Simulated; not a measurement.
# S_i (6-fold void) in MgS (F-43m): charge-transition levels and formation energies, part 2 of 2

Aim: at which Fermi levels does S_i (6-fold void) in MgS (F-43m) change its charge? The model is a cell of 54 host atoms with 1 S put in.

Place-levels on r2SCAN runs: charge-transition levels and formation energies with image-charge correction and potential alignment at the atomic sites; PAW set soft_1.

So far. Step 3 (place-levels, r2SCAN): Under r2SCAN the gap is 4.14 eV, (+1/0) 0.42, (0/−1) 3.73, (−1/−2) 2.93 eV; the steps are inverted, so the lowest state changes at (0/−2) 3.33 eV.

## (4) Effect of the sampling

The relaxations' own energies give the levels at their sampling, for comparison.

levels.relax_mesh.yaml reads:

```yaml
host:
  run: host.relax.run
states: [qm2.relax.run, qm1_M1.relax.run, q0.relax.run, qp1_M1.relax.run]
chemical_potentials:
  S:
    energy: -905.804739
    dataset: "<sha256 of the dataset>"
```

Command:

```console
> dft place-levels levels.relax_mesh.yaml -- --threads 4 --pin off --max-ram 15073MiB
```

Numbers of over 12 decimals in the logs are rounded to 6 here.

Log:

```text
(+1/0) 0.549 eV above the valence edge, 3.583 eV under the conduction edge
[...]
formation energy of charge +1: +1.033 eV with the Fermi level at the valence edge
formation energy of charge 0: +1.582 eV with the Fermi level at the valence edge
formation energy of charge -1: +5.259 eV with the Fermi level at the valence edge
formation energy of charge -2: +8.180 eV with the Fermi level at the valence edge
  edges by r2scan, gap 4.131 eV; the host is sampled to repeats of 12.01 Å
[... the lines on each state left out ...]
```

The job ended after 0.13 s (4 threads of Arm Neoverse V1, shared host).

Levels between neighbouring charges, in eV above the valence top:

|  | gap (eV) | (+1/0) | (0/−1) | (−1/−2) |
| --- | --- | --- | --- | --- |
| one point at (¼, ¼, ¼) | 4.13 | 0.55 | 3.68 | 2.92 |
| a 2×2×2 shifted mesh | 4.14 | 0.42 | 3.73 | 2.93 |

Going from one point at (¼, ¼, ¼) to a 2×2×2 shifted mesh moves the levels that carry no band-filling term by up to 0.13 eV and formation energies against the elements by up to 0.25 eV.

## (5) Placing the levels, PBEsol

PBEsol on the same structure is run to see how far the result rests on the functional, though not on the errors that semilocal functionals share; the sampling changes too, to one point at (¼, ¼, ¼), so differences hold both changes.

qm2.pbesol/input.yaml reads:

```yaml
crystal:
  checkpoint: "../qm2.relax.run"
  host: checkpoint
total_charge: -2
basis:
  ecutwfc: 420
  xc_grid: 2
hamiltonian:
  xc: pbesol
  pseudopotentials: { kind: paw, paw: { folder: soft_1 }, xc_functional: pbe }
kpoints:
  mp_grid: { grid: [1, 1, 1], shift: [0.25, 0.25, 0.25] }
scf:
  occupations: { method: fermi_dirac, width: 0.01 }
  max_iter: 60
output:
  forces: true
  eigenvalues: true
  charged_corrections:
    epsilon: 4.14
    static_epsilon: 6.73
    defect_position: [0.708333, 0.208333, 0.208333]
  eigenstates: { localisation: true }
  populations: true
  band_densities: [{ bands: [v1, v1] }, { bands: [c1, c1] }]
  write_density: true
  write_potential: true
  volumetric_format: npy
checkpoint:
  write: "../qm2.pbesol.run"
  compress: false
  write_wavefunctions: false
  write_every: 100000
```

Wall time 26 s (4 threads); peak memory 2 GiB.

levels.pbesol.yaml reads:

```yaml
host:
  run: host.pbesol.run
states: [qm2.pbesol.run, qm1_M1.pbesol.run, q0.pbesol.run, qp1_M1.pbesol.run]
geometry_from:
  qm2.pbesol.run: qm2.relax.run
  qm1_M1.pbesol.run: qm1_M1.relax.run
  q0.pbesol.run: q0.relax.run
  qp1_M1.pbesol.run: qp1_M1.relax.run
  host.pbesol.run: host.relax.run
chemical_potentials:
  S:
    energy: -884.879195
    dataset: "<sha256 of the dataset>"
```

Command:

```console
> dft place-levels levels.pbesol.yaml -- --threads 4 --pin off --max-ram 15073MiB
```

Log:

```text
(+1/0) 0.442 eV above the valence edge, 2.835 eV under the conduction edge
(0/-1) 3.411 eV above the valence edge, in the conduction band; not on the lower envelope
[...]
formation energy of charge +1: +0.800 eV with the Fermi level at the valence edge
formation energy of charge 0: +1.242 eV with the Fermi level at the valence edge
formation energy of charge -1: +4.653 eV with the Fermi level at the valence edge
formation energy of charge -2: +7.292 eV with the Fermi level at the valence edge
  edges by pbesol, gap 3.276 eV; the host is sampled to repeats of 12.01 Å
[... the lines on each state left out ...]
```

Run time: 0.24 s. Hardware: 4 threads.

Under PBEsol the gap is 3.28 eV, (+1/0) 0.44, (0/−1) 3.41 (outside the gap), (−1/−2) 2.64 eV; the steps are inverted, so the lowest state changes at (0/−2) 3.02 eV.

## (6) Another choice

In this try the input is made faulty on purpose, to show what that does.

Another version of the file is tried.

levels.try0.yaml is levels.point.yaml with these lines changed:

```diff
-  run: host.point.run
+  run: qm2.point.run
```

Command:

```console
> dft place-levels levels.try0.yaml -- --threads 4 --pin off --max-ram 15073MiB
```

Log:

```text
Error: geometry_from (host.point.run): no state or end of a change is of that run, nor, for geometry_from, the host
```

It took 0.01 s on 4 threads of Arm Neoverse V1, shared host.

The change: a defect cell named as host.

No levels were formed: the file was rejected.

## (7) Side by side

Levels between neighbouring charges, in eV above each run's own valence top:

|  | gap (eV) | (+1/0) | (0/−1) | (−1/−2) | CPU time a state at this stage (restarts are quicker than cold starts) |
| --- | --- | --- | --- | --- | --- |
| r2SCAN, 2×2×2 shifted mesh | 4.14 | 0.42 | 3.73 | 2.93 | 20 min |
| PBEsol on r2SCAN structures, (¼, ¼, ¼) | 3.28 | 0.44 | 3.41 | 2.64 | 2.9 min |

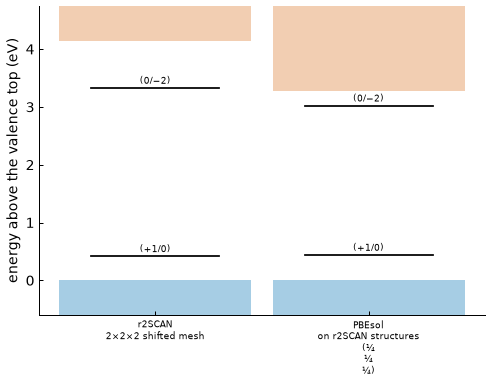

Levels between stable charges at each rung, each against its own band edges (shaded).

## (8) Summary of results

| Property | Result |
| --- | --- |
| gap of the host | 4.14 eV (r2SCAN) |
| level (plus 1/0) | 0.42 eV above the valence top |
| level (0/minus 1) | 3.73 eV above the valence top, not a change between lowest states |
| level (minus 1/minus 2) | 2.93 eV above the valence top, not a change between lowest states |
| level (0/minus 2) | 3.33 eV above the valence top |
| lowest of the charges placed, just above the valence top (0.02 eV) | +1 |
| lowest of the charges placed, just below the conduction bottom (0.02 eV) | −2 |
| lowest formation energy at mid-gap of the charges run, Mg-rich | 5.00 eV |
| lowest formation energy at mid-gap of the charges run, S-rich | 1.70 eV |

Of the charges placed (−2, −1, 0 and +1), the lowest changes at 0.42 eV (+1/0) and 3.33 eV (0/−2) above the valence top, in a gap of 4.14 eV. (+1/0) lies nearer to a band edge than the share of the finite-size correction in it (0.44 eV), and that correction holds for a localised charge alone. (0/−2) passes over charge −1, which lies 0.40 eV above the two there; a lower structure or spin state of it, if missed, would change that. Charges above +1 and below −2 were not placed, so these runs say nothing of levels that involve them. States placed: +1 at 1 μB; 0 at 0 μB; −1 at 1 μB; −2 at 0 μB. Other spin states or structures, where not listed, weren't placed. At charge −2, −1, 0 and +1 the atom put in ends up to 1.4 Å from its starting place, so the name tells the start alone and the levels can join different sites. Going from one point at (¼, ¼, ¼) to a 2×2×2 shifted mesh moves the levels that carry no band-filling term by up to 0.13 eV and formation energies against the elements by up to 0.25 eV. Limits: r2SCAN makes the gap too small and tends to spread out bound carriers; force components of up to 0.19 eV/Å remain in a run at the final settings.

[Logs are printed without paths, hosts, clocks, repeated set-up lines and the standing remarks that a program may print on its own settings, such as how far it seeks lower states.]

[Hosts, paths, dates, database ids (printed as entryN), source tags and the programs' standing remarks are cut or masked in the printed files.]

[Where a table of states has a column of steps, it counts the stored structures, which are thinned; the runs took as many ionic steps or more.]

[A defect's name tells the site on which it was built; relaxed atoms can leave that site.]

[For some hosts the program warned that the k-mesh of the response run may be too coarse for force constants and the static dielectric constant; such warnings are not shown here.]
